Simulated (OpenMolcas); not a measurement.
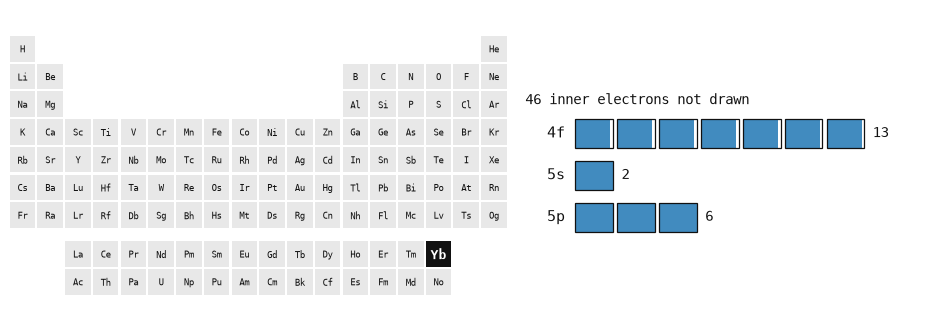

**Figure 1.** Left, the place of ytterbium in the periodic table; right, the outer shells of the leading configuration of the lowest level: a box for each of the 2l + 1 orbitals, shaded by the share of the shell that is filled, with the electron count at the right.

**Run report: Yb³⁺, multiconfigurational calculation**

Yb³⁺, among 8 point charges of −2 e at 2.75 Å, cube (Oh), whose field is part of the energies. Computed at this level: state-averaged SS-CASPT2, IPEA shift 0.25, imaginary shift 0.1 hartree, closed shells 5s 5p correlated, active space 13 electrons in the shell 4f, basis ANO-RCC-VDZP, DKH2 scalar Hamiltonian, spin-orbit coupling by RASSI with atomic mean-field integrals (OpenMolcas).

## Output (extracts)
```
--- CASPT2 ---
Orbital specifications:
      -----------------------

      Symmetry species                           1   2
                                                ag  au
      Frozen orbitals                           14   9
      Inactive orbitals                          1   3
      Active orbitals                            0   7
      Secondary orbitals                        21  13
      Deleted orbitals                           0   0
      Number of basis functions                 36  32
Type of calculation                        SS-CASPT2
      Fock operator                              state-specific
      IPEA shift                                 0.25
      Real shift                                 0.00
      Imaginary shift                            0.10
      The input orbitals will be transformed to quasi-canonical
Reference energy:      -14054.2717192247
      E2 (Non-variational):      -0.7822681483
      Shift correction:          -0.0001791045
      E2 (Variational):          -0.7824472528
      Total energy:          -14055.0541664776
      Residual norm:              0.0000004611
      Reference weight:           0.90287
      Contributions to the CASPT2 correlation energy
      Active & Virtual Only:         -0.4699727362
      One Inactive Excited:          -0.1913114086
      Two Inactive Excited:          -0.1209840035
Reference energy:      -14054.2707324987
      E2 (Non-variational):      -0.7825547775
      Shift correction:          -0.0001802215
      E2 (Variational):          -0.7827349991
      Total energy:          -14055.0534674978
      Residual norm:              0.0000008929
      Reference weight:           0.90269
      Contributions to the CASPT2 correlation energy
      Active & Virtual Only:         -0.4700095504
      One Inactive Excited:          -0.1915650136
      Two Inactive Excited:          -0.1209802136
::    CASPT2 Root  1     Total energy: -14055.05416648
::    CASPT2 Root  2     Total energy: -14055.05346750
::    CASPT2 Root  3     Total energy: -14055.05339864
::    CASPT2 Root  4     Total energy: -14055.05339012
::    CASPT2 Root  5     Total energy: -14055.05281046
::    CASPT2 Root  6     Total energy: -14055.05285365
::    CASPT2 Root  7     Total energy: -14055.05283007
```

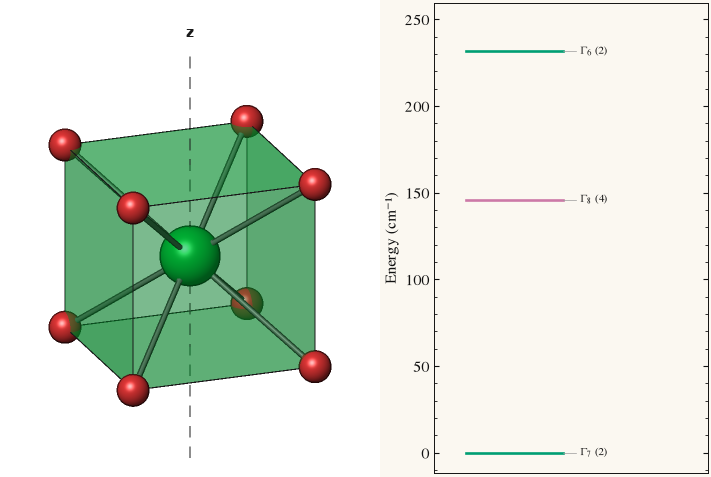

**Figure 2.** Yb³⁺ (4f¹³) among 8 point charges of −2 e at 2.75 Å, arranged as: cube (Oh), with its levels. Labels give the representation in O, Td, D4 or D3 as the site allows (double group for half-integer spin) where it could be assigned and, in brackets, the degeneracy; spin-free states, where drawn, share the zero of the spin-orbit levels. The ground level is Γ₇, a Kramers doublet, 100 % from states of spin multiplicity 2, effective J = 3.50, with |mJ| = 5/2 the largest share (75 %). Its principal g values are 3.44, 3.44 and 3.44, isotropic. The next level lies at 146 cm⁻¹ (Γ₈). The lowest J multiplet spreads over 231 cm⁻¹.

## Input file
```
&GATEWAY
Coord
1

Yb 0.0 0.0 0.0
Basis=ANO-RCC-VDZP
Group=XYZ
NoMove
AngMom=0.0 0.0 0.0
AMFI
XField
4 Angstrom 0
1.587713 1.587713 1.587713 -2.000000
1.587713 1.587713 -1.587713 -2.000000
1.587713 -1.587713 1.587713 -2.000000
1.587713 -1.587713 -1.587713 -2.000000
&SEWARD
&RASSCF
FileOrb=start.orb
Symmetry=2
Spin=2
nActEl=13 0 0
Inactive=15 12
Ras2=0 7
CIRoot=7 7 1
SDav=7
CIMx=300
Iter=120 100
PrWF=0.3
OrbListing=Nothing
MaxOrb=0
>>> COPY $Project.JobIph JOB001
&RASSI
NrOfJobIphs=1 7
1 2 3 4 5 6 7
IphNames
JOB001
EJob
SpinOrbit
DIPRint=1.0
SOCoupling=1000.0
Subsets=2
Property=9
'ANGMOM' 1 'ANGMOM' 2 'ANGMOM' 3 'MLTPL  1' 1 'MLTPL  1' 2 'MLTPL  1' 3
'AMFI' 1 'AMFI' 2 'AMFI' 3
SOProperty=3
'ANGMOM' 1 'ANGMOM' 2 'ANGMOM' 3
>>> COPY JOB001 $Project.JobIph
&CASPT2
Multistate=7 1 2 3 4 5 6 7
NoMult
Frozen=14 9
IPEA=0.25
Imaginary=0.1
MaxIter=60
WThr=0.0 0.3 0.05
PrWF=0.5
NoMix
```

The file start.orb holds starting orbitals from an earlier step. A driver script formed the levels outside the program, from RASSI's spin-orbit matrix and the CASPT2 energies (for multi-state variants, the effective Hamiltonian), averaged over the components of each term or state. The log and the time are those of the CASPT2 step.

Run as:
```bash
OMP_NUM_THREADS=1 MOLCAS_MEM=2252 MOLCAS_PROJECT=a pymolcas a.inp > a.log  # once for each step of the input, in one work folder
```

## Results in brief

```
                                 quantity                                                                 value
                                  outcome                                                             converged
      energy of the lowest spin-free term                                                  −14055.05417 hartree
    energy of the lowest spin-orbit level                                                  −14055.07443 hartree
                CASPT2 correlation energy                                                       −0.7824 hartree
largest spread among components of a term                                                             17.0 cm⁻¹
                  lowest reference weight                                                                 0.903
                                 hardware  1 thread of Arm Neoverse V1, 24 GiB of memory available, shared host
                                wall time                                                                 1.5 s
```

## Notes

Caveats: point charges have no covalency.
